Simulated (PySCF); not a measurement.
**ZrO (SMILES [O][Zr]) at B2PLYP/def2-TZVP (core potential)**

Aim: the vertical singlet–triplet gap of ZrO at B2PLYP/def2-TZVP (core potential), from 2 runs. The job is set up through a Python script.

The calculation is run with PySCF 2.14.0.

4 further runs of the same task are left out: 4 set aside as unsound or not needed. Runs told in other sessions of the task aren't counted.

### 1 The structure to begin with

ZrO has 2 atoms, charge 0, and is taken as a singlet. SMILES: `[O][Zr]`. Geometry: the measured bond length.

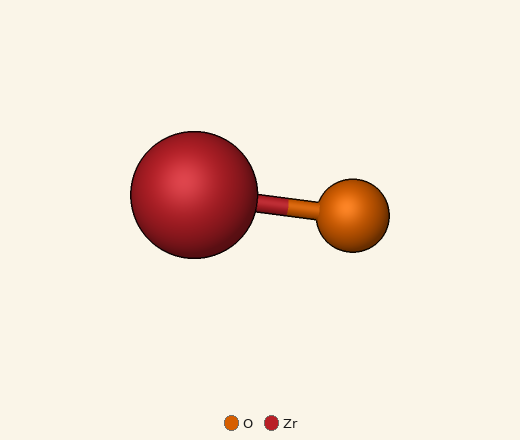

The structure, seen from a chosen angle (oxygen orange, zirconium red).

### 2 The energy at B2PLYP/def2-TZVP (core potential)

job.py

```python
from pyscf import gto, dft, mp

mol = gto.M(
    atom='''
O        0.000000       0.000000       0.000000
Zr       0.000000       0.000000       1.711600
''',
    spin=0,
    max_memory=1860,
    charge=0,
    verbose=4,
    ecp={'Zr': 'def2-svp'},
    basis='def2-tzvp',
)

calc0 = dft.RKS(mol)
calc0.xc = '0.53*HF + 0.47*B88, 0.73*LYP'
calc0.conv_tol = 1e-10
calc0.grids.level = 5
calc0.kernel()
if not calc0.converged:
    calc0 = calc0.newton().run(calc0.mo_coeff, calc0.mo_occ)

pt = mp.MP2(calc0, frozen=1).run()
e_final = calc0.e_tot + 0.27 * pt.e_corr
print('PT2 part  %.8f' % (0.27 * pt.e_corr))
print('E = %.10f Eh' % e_final)
```

Run with:

```
$ OMP_NUM_THREADS=1 python job.py
```

What it wrote:

```text
PySCF version 2.14.0

[INPUT] num. atoms = 2
[INPUT] num. electrons = 20
[INPUT] charge = 0
[INPUT] spin (= nelec alpha-beta = 2S) = 0
[INPUT] symmetry False subgroup None
[INPUT] Mole.unit = angstrom
[INPUT] Symbol           X                Y                Z      unit          X                Y                Z       unit  Magmom
[INPUT]  1 O      0.000000000000   0.000000000000   0.000000000000 AA    0.000000000000   0.000000000000   0.000000000000 Bohr   0.0
[INPUT]  2 Zr     0.000000000000   0.000000000000   1.711600000000 AA    0.000000000000   0.000000000000   3.234455234806 Bohr   0.0

nuclear repulsion = 29.6804231411077
number of shells = 25
number of NR pGTOs = 106
number of NR cGTOs = 71
basis = def2-tzvp
ecp = {'Zr': 'def2-svp'}

******** <class 'pyscf.dft.rks.RKS'> ********
method = RKS
initial guess = minao
damping factor = 0
level_shift factor = 0
DIIS = <class 'pyscf.scf.diis.CDIIS'>
diis_start_cycle = 1
diis_space = 8
diis_damp = 0
SCF conv_tol = 1e-10
SCF conv_tol_grad = None
SCF max_cycles = 50
direct_scf = True
direct_scf_tol = 1e-13
XC library pyscf.dft.libxc version 7.0.0
    S. Lehtola, C. Steigemann, M. J.T. Oliveira, and M. A.L. Marques.,  SoftwareX 7, 1–5 (2018)
XC functionals = 0.53*HF + 0.47*B88, 0.73*LYP
    A. D. Becke.,  Phys. Rev. A 38, 3098 (1988)
    C. Lee, W. Yang, and R. G. Parr.,  Phys. Rev. B 37, 785 (1988)
    B. Miehlich, A. Savin, H. Stoll, and H. Preuss.,  Chem. Phys. Lett. 157, 200 (1989)
radial grids:
    Treutler-Ahlrichs [JCP 102, 346 (1995); DOI:10.1063/1.469408] (M4) radial grids

becke partition: Becke, JCP 88, 2547 (1988); DOI:10.1063/1.454033
pruning grids: <function nwchem_prune>
grids dens level: 5
symmetrized grids: False
atomic radii adjust function: <function treutler_atomic_radii_adjust>
small_rho_cutoff = 0
Set gradient conv threshold to 1e-05
Initial guess from minao.
tot grids = 91384
init E= -116.371346462054
  HOMO = -0.395163789353175  LUMO = -0.388115128917245  gap/eV = 0.19180
cycle= 1 E= -121.751117604619  delta_E= -5.38  |g|= 0.963  |ddm|= 3.77
  HOMO = -0.155879556351486  LUMO = -0.0251184493228379  gap/eV = 3.55819
cycle= 2 E= -120.82561071703  delta_E= 0.926  |g|= 2.32  |ddm|= 2.08
  HOMO = -0.176463749258286  LUMO = -0.00657788388962223  gap/eV = 4.62283
cycle= 3 E= -121.939005426187  delta_E= -1.11  |g|= 0.262  |ddm|= 1.21
  HOMO = -0.217454252690388  LUMO = -0.0676500807155393  gap/eV = 4.07638
cycle= 4 E= -121.955080543414  delta_E= -0.0161  |g|= 0.081  |ddm|= 0.424
  HOMO = -0.213798616921281  LUMO = -0.0569410369503046  gap/eV = 4.26831
cycle= 5 E= -121.956742988654  delta_E= -0.00166  |g|= 0.0189  |ddm|= 0.106
  HOMO = -0.213778505787175  LUMO = -0.0580004817383472  gap/eV = 4.23894
cycle= 6 E= -121.956862141364  delta_E= -0.000119  |g|= 0.00497  |ddm|= 0.0178
  HOMO = -0.214528248284886  LUMO = -0.0598928259312721  gap/eV = 4.20784
cycle= 7 E= -121.956887446154  delta_E= -2.53e-05  |g|= 0.00124  |ddm|= 0.0194
  HOMO = -0.214631122607877  LUMO = -0.0601311065296361  gap/eV = 4.20416
cycle= 8 E= -121.956888912931  delta_E= -1.47e-06  |g|= 0.000305  |ddm|= 0.00616
  HOMO = -0.214612910417664  LUMO = -0.0601205129226585  gap/eV = 4.20395
cycle= 9 E= -121.956888962588  delta_E= -4.97e-08  |g|= 7.17e-05  |ddm|= 0.00105
  HOMO = -0.214608115905929  LUMO = -0.0601036617513132  gap/eV = 4.20428
cycle= 10 E= -121.956888965319  delta_E= -2.73e-09  |g|= 9.96e-06  |ddm|= 0.000145
  HOMO = -0.214608319553818  LUMO = -0.0601041233885847  gap/eV = 4.20427
cycle= 11 E= -121.956888965417  delta_E= -9.81e-11  |g|= 3.42e-06  |ddm|= 3.71e-05
  HOMO = -0.214608594122012  LUMO = -0.0601043241303152  gap/eV = 4.20428
Extra cycle  E= -121.956888965422  delta_E= -5.23e-12  |g|= 4.15e-06  |ddm|= 1.57e-05
converged SCF energy = -121.956888965422

******** <class 'pyscf.mp.mp2.RMP2'> ********
nocc = 9, nmo = 70
frozen orbitals 1
E(RMP2) = -122.657431025441  E_corr = -0.700542060019402
E(SCS-RMP2) = -122.61699066694  E_corr = -0.66010170151769
E_corr(same-spin) = -0.20832550442953
E_corr(oppo-spin) = -0.492216555589872
PT2 part  -0.18914636
E = -122.1460353216 Eh
```

It took 5.1 s on 1 thread of Arm Neoverse V1, shared host; peak memory 0.33 GiB.

### 3 The triplet at the same level

job.py

```python
from pyscf import gto, dft, mp

mol = gto.M(
    atom='''
O        0.000000       0.000000       0.000000
Zr       0.000000       0.000000       1.711600
''',
    spin=2,
    max_memory=1860,
    ecp={'Zr': 'def2-svp'},
    basis='def2-tzvp',
    verbose=4,
)

myscf = dft.UKS(mol)
myscf.xc = '0.53*HF + 0.47*B88, 0.73*LYP'
myscf.conv_tol = 1e-10
myscf.grids.level = 5
myscf.kernel()
if not myscf.converged:
    myscf = myscf.newton().run(myscf.mo_coeff, myscf.mo_occ)

pt = mp.MP2(myscf, frozen=1).run()
e_tot = myscf.e_tot + 0.27 * pt.e_corr
print('PT2 part  %.8f' % (0.27 * pt.e_corr))
print('E(%s) = %.9f' % ('B2PLYP', e_tot))
```

Run with:

```
$ OMP_NUM_THREADS=1 python job.py
```

What it wrote:

```text
PySCF version 2.14.0

[INPUT] num. atoms = 2
[INPUT] num. electrons = 20
[INPUT] charge = 0
[INPUT] spin (= nelec alpha-beta = 2S) = 2
[INPUT] symmetry False subgroup None
[INPUT] Mole.unit = angstrom
[INPUT] Symbol           X                Y                Z      unit          X                Y                Z       unit  Magmom
[INPUT]  1 O      0.000000000000   0.000000000000   0.000000000000 AA    0.000000000000   0.000000000000   0.000000000000 Bohr   0.0
[INPUT]  2 Zr     0.000000000000   0.000000000000   1.711600000000 AA    0.000000000000   0.000000000000   3.234455234806 Bohr   0.0

nuclear repulsion = 29.6804231411077
number of shells = 25
number of NR pGTOs = 106
number of NR cGTOs = 71
basis = def2-tzvp
ecp = {'Zr': 'def2-svp'}

[... 34 lines left out ...]
[... the frontier-level lines of each cycle are left out ...]
[... 3 lines left out ...]
[... 58 lines left out ...]
converged SCF energy = -121.966339243503  <S^2> = 2.0082265  2S+1 = 3.0054793
[... 1 line left out ...]
******** <class 'pyscf.mp.ump2.UMP2'> ********
nocc = (np.int64(10), np.int64(8)), nmo = (70, 70)
frozen orbitals 1
E(UMP2) = -122.611059977883  E_corr = -0.6447207343799
E(SCS-UMP2) = -122.566871625812  E_corr = -0.60053238230914
E_corr(same-spin) = -0.199768268015469
E_corr(oppo-spin) = -0.444952466364431
PT2 part  -0.17407460
E(B2PLYP) = -122.140413842
```

It took 10 s on 1 thread of Arm Neoverse V1, shared host; peak memory 0.34 GiB.

### 4 Summary of results

Level: B2PLYP/def2-TZVP (core potential), 1 core orbital frozen.

| quantity | value |
| --- | --- |
| singlet: total energy | -122.14604 Eh |
| singlet: dipole moment (SCF part) | 2.88 D |
| singlet: HOMO energy (SCF part's orbitals) | -5.84 eV |
| singlet: LUMO energy (SCF part's orbitals) | -1.64 eV |
| singlet: HOMO–LUMO gap (SCF part's orbitals) | 4.20 eV |
| triplet: total energy | -122.14041 Eh |
| triplet: dipole moment (SCF part) | 4.32 D |
| triplet: HOMO energy (SCF part's orbitals) (highest over α and β) | -5.56 eV |
| triplet: LUMO energy (SCF part's orbitals) (lowest over α and β) | -1.63 eV |
| triplet: ⟨S²⟩ | 2.008 |
| vertical energy of the triplet above the singlet | 0.153 eV |

What this shows: At this shape the triplet lies 0.15 eV (14.8 kJ/mol) above the singlet.
